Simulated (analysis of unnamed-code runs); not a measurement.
# V_F in LiF: formation energy and charge states

An F vacancy (V_F) in LiF (Fm3̄m), in a supercell of 64 atoms. The total energies were computed with PBEsol. Zero on the horizontal axis is the valence edge.

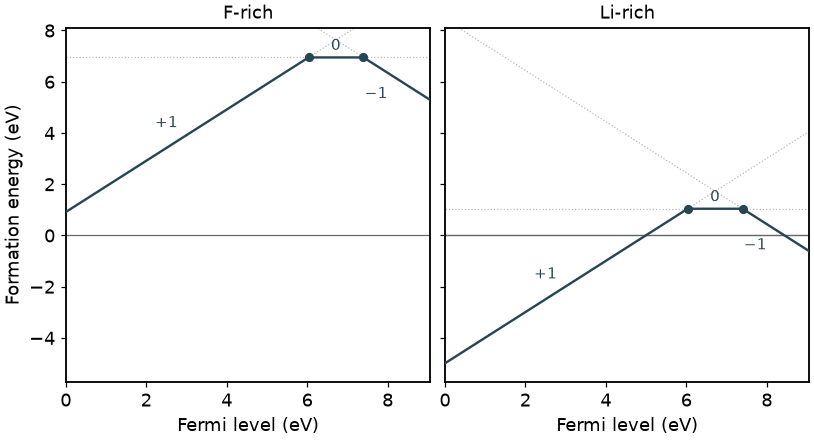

From the valence edge to the conduction edge the lowest charge state goes +1 → 0 → −1. The transition levels are ε(+1/0) = 6.03 eV and ε(0/−1) = 7.40 eV above the valence edge. Going from F-rich to Li-rich conditions lowers all formation energies by 5.91 eV and leaves the transition levels where they are. Dotted lines continue the other charge states. Under Li-rich conditions the energy falls below zero for some positions of the Fermi level, where the crystal would take up the defect by itself. Compounds other than the host aren't considered in these limits. Charge states from +1 to −1 were run. The corrections for finite cell size reach 0.45 eV. The gap of 9.06 eV is that of PBEsol, which is as a rule too small; with a hybrid functional levels can move by an eV or more too.

Measured cost of this study's runs, whether or not they are used above, on shared hosts:

| program | run | level | formula | atoms | charge | k-mesh | cutoff | hardware | runs | wall time |
| --- | --- | --- | --- | --- | --- | --- | --- | --- | --- | --- |
| unnamed code | SCF | PBEsol | LiF | 64 | 0 | 1×1×1 | 420 eV | 1 thread of Arm Neoverse V1 | 2 | 10 to 15 s each |
| unnamed code | SCF | PBEsol | LiF | 64 | 0 | 2×2×2 | 420 eV | 1 thread of Arm Neoverse V1 | 2 | 74 to 86 s each |
| unnamed code | relaxation of atoms | PBEsol | LiF | 64 | 0 | 1×1×1 | 420 eV | 4 threads of Arm Neoverse V1 | 1 | 4.1 s |
| unnamed code | relaxation of atoms | PBEsol | Li32F31 | 63 | -1 | 1×1×1 | 420 eV | 1 thread of Arm Neoverse V1 | 1 | 26 s |
| unnamed code | relaxation of atoms | PBEsol, spin-polarised | Li32F31 | 63 | 0 | 1×1×1 | 420 eV | 1 thread of Arm Neoverse V1 | 1 | 36 s |
| unnamed code | relaxation of atoms | PBEsol | Li32F31 | 63 | +1 | 1×1×1 | 420 eV | 1 thread of Arm Neoverse V1 | 1 | 29 s |
